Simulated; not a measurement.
# C₅H₅−: one molecule under many settings

How do the results and run time of C₅H₅− respond when the settings are drawn wide?

Program: an electronic-structure code, Gaussian basis. Level of theory: the settings change from run to run. These are calculated values, not measurements.

## 1. The relaxed structure

An earlier PBE0-D4 in a triple-zeta def2 set relaxation fixed the geometry.

10 atoms, charge -1, spin multiplicity 1.

Atoms are counted from 1 here; the program's logs count them from 0.

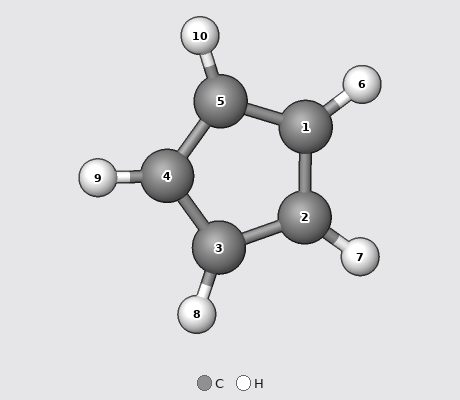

The geometry (carbon grey, hydrogen white); atoms are numbered from 1 in the order of the file.

## 2. rPW86-PBE/def2-TZVPD

This run has coordinates scaled by 1.12, rVV10 dispersion.

The input, in.yaml:

```yaml
crystal:
  periodic: [false, false, false]
  atoms:
    - {symbol: C, position_ang: [-0.104758, 0.560218, -1.213939]}
    - {symbol: C, position_ang: [-0.173487, -0.982419, -0.896213]}
    - {symbol: C, position_ang: [-0.002475, -1.167393, 0.660046]}
    - {symbol: C, position_ang: [0.171968, 0.260935, 1.304132]}
    - {symbol: C, position_ang: [0.108741, 1.328662, 0.145957]}
    - {symbol: H, position_ang: [-0.199754, 1.068118, -2.314676]}
    - {symbol: H, position_ang: [-0.330768, -1.873177, -1.708873]}
    - {symbol: H, position_ang: [-0.004738, -2.225862, 1.258577]}
    - {symbol: H, position_ang: [0.327934, 0.497546, 2.486628]}
    - {symbol: H, position_ang: [0.207338, 2.533382, 0.278361]}
basis:
  gaussian: {orbitals: def2-TZVPD}
total_charge: -1
hamiltonian: {xc: {name: rPW86-PBE}, dispersion: rvv10}
```

Run with:

```sh
dft run in.yaml --threads 2 --pin off --events-out ev --progress --plain --max-ram 32768MiB --backend cpu
```

Output:

```text
Functional definition: rPW86-PBE+rVV10
  name "rPW86-PBE+rVV10"
  cite "Murray, Lee & Langreth, J. Chem. Theory Comput. 5, 2754 (2009) doi:10.1021/ct900365q"
  cite "Perdew, Burke & Ernzerhof, Phys. Rev. Lett. 77, 3865 (1996) doi:10.1103/PhysRevLett.77.3865"
  cite "Vydrov & Van Voorhis, J. Chem. Phys. 133, 244103 (2010) doi:10.1063/1.3521275"
  cite "Sabatini, Gorni & de Gironcoli, Phys. Rev. B 87, 041108(R) (2013) doi:10.1103/PhysRevB.87.041108"
  parent "pbe"
  exchange = rpw86_x
  correlation = pbe_c + rvv10(6.3, 0.0093)
1125 factors; their error is unknown
mean field evaluation 1: about -5268.4942 eV, gradient 4.2e1 eV
mean field evaluation 2: about -5248.7376 eV, gradient 9.4e1 eV
mean field evaluation 4: about -5273.7111 eV, gradient 1.7e0 eV
mean field evaluation 8: about -5273.7348 eV, gradient 1.1e-1 eV
mean field evaluation 16: about -5273.7006 eV, gradient 1.6e-4 eV
mean field -5273.70055337 eV, -193.8049206936 hartree, gradient 1.2e-5 eV, S^2 0.000000; 0 other end points of the search recorded, 0 dependent functions left out
reference -5273.70068619 eV, -193.8049255749 hartree; 18, 18 occupied and 212, 212 virtual orbitals, 1125 factors
Total energy: -5273.70068619 eV, -193.8049255749 hartree
```

It took 12 s on 2 threads, shared host.

## 3. r2SCAN50/STO-3G

Set apart from the defaults: atoms shaken by 0.03 Å.

The input, in.yaml:

```yaml
crystal:
  periodic: [false, false, false]
  atoms:
    - {symbol: C, position_ang: [-0.066727, 0.485291, -1.050474]}
    - {symbol: C, position_ang: [-0.149716, -0.840362, -0.774425]}
    - {symbol: C, position_ang: [-0.031500, -1.017527, 0.608817]}
    - {symbol: C, position_ang: [0.133134, 0.217290, 1.166752]}
    - {symbol: C, position_ang: [0.106382, 1.178597, 0.133581]}
    - {symbol: H, position_ang: [-0.191595, 1.034583, -2.067022]}
    - {symbol: H, position_ang: [-0.316887, -1.662565, -1.521907]}
    - {symbol: H, position_ang: [-0.045445, -2.004283, 1.137106]}
    - {symbol: H, position_ang: [0.267826, 0.447530, 2.166201]}
    - {symbol: H, position_ang: [0.170457, 2.302576, 0.273018]}
basis:
  gaussian: {orbitals: STO-3G}
total_charge: -1
hamiltonian: {xc: {name: r2SCAN50}}
```

Same command.

Output, cut to the lines that bear on the results:

```text
Functional definition: r2SCAN50
  name "r2SCAN50"
  cite "Bursch, Neugebauer, Ehlert & Grimme, J. Chem. Phys. 156, 134105 (2022) doi:10.1063/5.0086040"
  cite "Furness, Kaplan, Ning, Perdew & Sun, J. Phys. Chem. Lett. 11, 8208 (2020) doi:10.1021/acs.jpclett.0c02405"
  cite "Furness, Kaplan, Ning, Perdew & Sun, J. Phys. Chem. Lett. 11, 9248 (2020) doi:10.1021/acs.jpclett.0c03077"
  parent r2scan
[...]
422 factors; integrals over basis functions are off by at most 3.0e-5 eV
[...]
mean field -5194.73178828 eV, -190.9028721037 hartree, gradient 1.3e-5 eV, S^2 0.000000; 0 other end points of the search recorded, 0 dependent functions left out
reference -5194.73179159 eV, -190.9028722252 hartree; 18, 18 occupied and 12, 12 virtual orbitals, 422 factors
Total energy: -5194.73179159 eV, -190.9028722252 hartree
```

Wall time 1.2 s (2 threads, shared host).

## 4. wB97X-V/def2-mTZVPP

Set apart from the defaults: multiplicity 3.

The input, in.yaml:

```yaml
crystal:
  periodic: [false, false, false]
  atoms:
    - {symbol: C, position_ang: [-0.093534, 0.500195, -1.083874]}
    - {symbol: C, position_ang: [-0.154899, -0.877159, -0.800190]}
    - {symbol: C, position_ang: [-0.002210, -1.042315, 0.589327]}
    - {symbol: C, position_ang: [0.153542, 0.232978, 1.164403]}
    - {symbol: C, position_ang: [0.097090, 1.186305, 0.130319]}
    - {symbol: H, position_ang: [-0.178352, 0.953677, -2.066675]}
    - {symbol: H, position_ang: [-0.295329, -1.672479, -1.525780]}
    - {symbol: H, position_ang: [-0.004231, -1.987377, 1.123729]}
    - {symbol: H, position_ang: [0.292798, 0.444238, 2.220203]}
    - {symbol: H, position_ang: [0.185123, 2.261948, 0.248536]}
basis:
  gaussian: {orbitals: def2-mTZVPP}
total_charge: -1
magnetization: {spin_polarized: true, initial_magnetization: 2}
hamiltonian: {xc: {name: wB97X-V}}
output: {forces: true}
```

Launched as before.

Output, cut to the lines that bear on the results:

```text
Functional definition: wB97X-V
  name "wB97X-V"
  cite "Mardirossian & Head-Gordon, Phys. Chem. Chem. Phys. 16, 9904 (2014) doi:10.1039/C3CP54374A"
  cite "Becke, J. Chem. Phys. 107, 8554 (1997) doi:10.1063/1.475007"
  cite "Vydrov & Van Voorhis, J. Chem. Phys. 133, 244103 (2010) doi:10.1063/1.3521275"
[...]
      + integral(e_c_pw_opposite_spin*poly(b97_u_opposite, cos0, cos1)) + vv10(b, c)
1120 factors; integrals over basis functions are off by at most 1.3e-3 eV
250 factors; integrals over basis functions are off by at most 8.9e-6 eV
[...]
mean field -5260.75067604 eV, -193.3290214795 hartree, gradient 1.1e-7 eV, S^2 2.015988; 4 other end points of the search recorded, 0 dependent functions left out
[...]
reference -5260.75067509 eV, -193.3290214448 hartree; 19, 17 occupied and 101, 103 virtual orbitals, 1120 factors
Total energy: -5260.75067509 eV, -193.3290214448 hartree
Atom 0 at    -0.093534     0.500195    -1.083874 Å, force     0.070052     5.106837    -2.385567 eV/Å
Atom 1 at    -0.154899    -0.877159    -0.800190 Å, force    -0.408051    -5.619421    -0.177315 eV/Å
Atom 2 at    -0.002210    -1.042315     0.589327 Å, force     0.109247    -1.341309     1.707528 eV/Å
Atom 3 at     0.153542     0.232978     1.164403 Å, force    -0.071045    -0.107642    -0.539082 eV/Å
Atom 4 at     0.097090     1.186305     0.130319 Å, force     0.253150     1.890627     1.040877 eV/Å
Atom 5 at    -0.178352     0.953677    -2.066675 Å, force     0.010289     0.049884     0.058298 eV/Å
Atom 6 at    -0.295329    -1.672479    -1.525780 Å, force     0.007066    -0.023513     0.073196 eV/Å
Atom 7 at    -0.004231    -1.987377     1.123729 Å, force     0.010609     0.049442     0.060717 eV/Å
Atom 8 at     0.292798     0.444238     2.220203 Å, force     0.011257     0.017237     0.085854 eV/Å
Atom 9 at     0.185123     2.261948     0.248536 Å, force     0.007425    -0.022143     0.075494 eV/Å
Dipole moment:     0.024204     0.036764     0.183523 e Å
```

Run time: 66 s. Hardware: 2 threads, shared host.

Largest force 5.637 eV/Å, ⟨S²⟩ 2.016.

## 5. BHLYP/cc-pVDZ

Options: charge -2, multiplicity 2, a point charge of 0.50 e beside it, D4 dispersion, high accuracy.

in.yaml, as its differences from that of step 4:

```diff
@@ -14,6 +14,7 @@
 basis:
-  gaussian: {orbitals: def2-mTZVPP}
-total_charge: -1
-magnetization: {spin_polarized: true, initial_magnetization: 2}
-hamiltonian: {xc: {name: wB97X-V}}
+  gaussian: {orbitals: cc-pVDZ, point_charges: [{charge: 0.50, position_ang: [4.062, -0.463, 0.371]}]}
+total_charge: -2
+magnetization: {spin_polarized: true, initial_magnetization: 1}
+hamiltonian: {xc: {name: BHLYP}, dispersion: d4}
+accuracy: high
 output: {forces: true}
```

Launched as before.

Output, cut to the lines that bear on the results:

```text
Functional definition: BHLYP
  name "BHLYP"
  cite "Becke, J. Chem. Phys. 98, 1372 (1993) doi:10.1063/1.464304"
  cite "Becke, Phys. Rev. A 38, 3098 (1988) doi:10.1103/PhysRevA.38.3098"
  cite "Lee, Yang & Parr, Phys. Rev. B 37, 785 (1988) doi:10.1103/PhysRevB.37.785"
[...]
2260 factors; integrals over basis functions are off by at most 3.2e-9 eV
[...]
mean field -5256.80409853 eV, -193.1839874313 hartree, gradient 9.2e-8 eV, S^2 0.751180; 4 other end points of the search recorded, 0 dependent functions left out
[...]
reference -5256.80412529 eV, -193.1839884144 hartree; 19, 18 occupied and 76, 77 virtual orbitals, 2260 factors
Total energy: -5257.15300121 eV, -193.1968093681 hartree
Atom 0 at    -0.093534     0.500195    -1.083874 Å, force     0.156834    -0.410734     0.879506 eV/Å
Atom 1 at    -0.154899    -0.877159    -0.800190 Å, force     0.226516     0.736120     0.688365 eV/Å
Atom 2 at    -0.002210    -1.042315     0.589327 Å, force     0.125006     0.995045    -0.569692 eV/Å
Atom 3 at     0.153542     0.232978     1.164403 Å, force    -0.024618    -0.241247    -1.150490 eV/Å
Atom 4 at     0.097090     1.186305     0.130319 Å, force     0.018558    -1.069872    -0.112308 eV/Å
Atom 5 at    -0.178352     0.953677    -2.066675 Å, force    -0.058234     0.386960    -0.833246 eV/Å
Atom 6 at    -0.295329    -1.672479    -1.525780 Å, force    -0.104865    -0.708848    -0.619845 eV/Å
Atom 7 at    -0.004231    -1.987377     1.123729 Å, force     0.042981    -0.906856     0.542276 eV/Å
Atom 8 at     0.292798     0.444238     2.220203 Å, force     0.190083     0.190034     1.059448 eV/Å
Atom 9 at     0.185123     2.261948     0.248536 Å, force     0.104141     0.961895     0.132514 eV/Å
Dipole moment:    -0.112883     0.060728    -0.234652 e Å
```

Wall time 15 s (2 threads, shared host).

Largest force 1.176 eV/Å, ⟨S²⟩ 0.751.

## 6. LC-wPBE/6-31++G**

Set apart from the defaults: multiplicity 3, atoms shaken by 0.03 Å, high accuracy.

The input, in.yaml:

```yaml
crystal:
  periodic: [false, false, false]
  atoms:
    - {symbol: C, position_ang: [-0.063600, 0.520198, -1.135859]}
    - {symbol: C, position_ang: [-0.118575, -0.871420, -0.807776]}
    - {symbol: C, position_ang: [-0.076341, -1.065356, 0.632456]}
    - {symbol: C, position_ang: [0.153377, 0.210285, 1.176708]}
    - {symbol: C, position_ang: [0.086439, 1.233296, 0.080629]}
    - {symbol: H, position_ang: [-0.210413, 0.944475, -2.084683]}
    - {symbol: H, position_ang: [-0.270351, -1.743089, -1.545373]}
    - {symbol: H, position_ang: [-0.005785, -2.001186, 1.094983]}
    - {symbol: H, position_ang: [0.274133, 0.508867, 2.226570]}
    - {symbol: H, position_ang: [0.134968, 2.217142, 0.244592]}
basis:
  gaussian: {orbitals: "6-31++G**"}
total_charge: -1
magnetization: {spin_polarized: true, initial_magnetization: 2}
hamiltonian: {xc: {name: LC-wPBE}}
accuracy: high
output: {forces: true}
```

Same command.

Output, cut to the lines that bear on the results:

```text
Functional definition: LC-wPBE
  name "LC-wPBE"
  cite "Vydrov & Scuseria, J. Chem. Phys. 125, 234109 (2006) doi:10.1063/1.2409292"
  cite "Heyd & Scuseria, J. Chem. Phys. 120, 7274 (2004) doi:10.1063/1.1668634"
  cite "Ernzerhof & Perdew, J. Chem. Phys. 109, 3313 (1998) doi:10.1063/1.476928"
  cite "Perdew, Burke & Ernzerhof, Phys. Rev. Lett. 77, 3865 (1996) doi:10.1103/PhysRevLett.77.3865"
  parent pbe
[...]
2672 factors; integrals over basis functions are off by at most 3.2e-9 eV
673 factors; integrals over basis functions are off by at most 2.8e-9 eV
[...]
mean field -5259.46355521 eV, -193.2817206613 hartree, gradient 3.8e-8 eV, S^2 2.059825; 12 other end points of the search recorded, 0 dependent functions left out
[...]
reference -5259.46355521 eV, -193.2817206614 hartree; 19, 17 occupied and 106, 108 virtual orbitals, 2672 factors
Total energy: -5259.46355521 eV, -193.2817206614 hartree
Atom 0 at    -0.063600     0.520198    -1.135859 Å, force     0.213057     0.010232     2.987663 eV/Å
Atom 1 at    -0.118575    -0.871420    -0.807776 Å, force    -0.695768    -1.013555    -0.484903 eV/Å
Atom 2 at    -0.076341    -1.065356     0.632456 Å, force     1.102279     3.443861    -0.992526 eV/Å
Atom 3 at     0.153377     0.210285     1.176708 Å, force    -0.820300    -0.872733    -0.655876 eV/Å
Atom 4 at     0.086439     1.233296     0.080629 Å, force    -0.257047    -6.084916    -1.679516 eV/Å
Atom 5 at    -0.210413     0.944475    -2.084683 Å, force    -0.018446     0.501868    -1.242798 eV/Å
Atom 6 at    -0.270351    -1.743089    -1.545373 Å, force     0.317495     1.579184     1.112052 eV/Å
Atom 7 at    -0.005785    -2.001186     1.094983 Å, force    -0.079855    -1.220821     0.860651 eV/Å
Atom 8 at     0.274133     0.508867     2.226570 Å, force     0.030536    -0.329126    -0.400856 eV/Å
Atom 9 at     0.134968     2.217142     0.244592 Å, force     0.208049     3.986005     0.496109 eV/Å
Dipole moment:    -0.240341    -2.013451    -1.535861 e Å
```

It took 57 s on 2 threads, shared host; peak memory 0.64 GiB.

Largest force 6.318 eV/Å, ⟨S²⟩ 2.060.

(Part 1 of 2 ends here.)
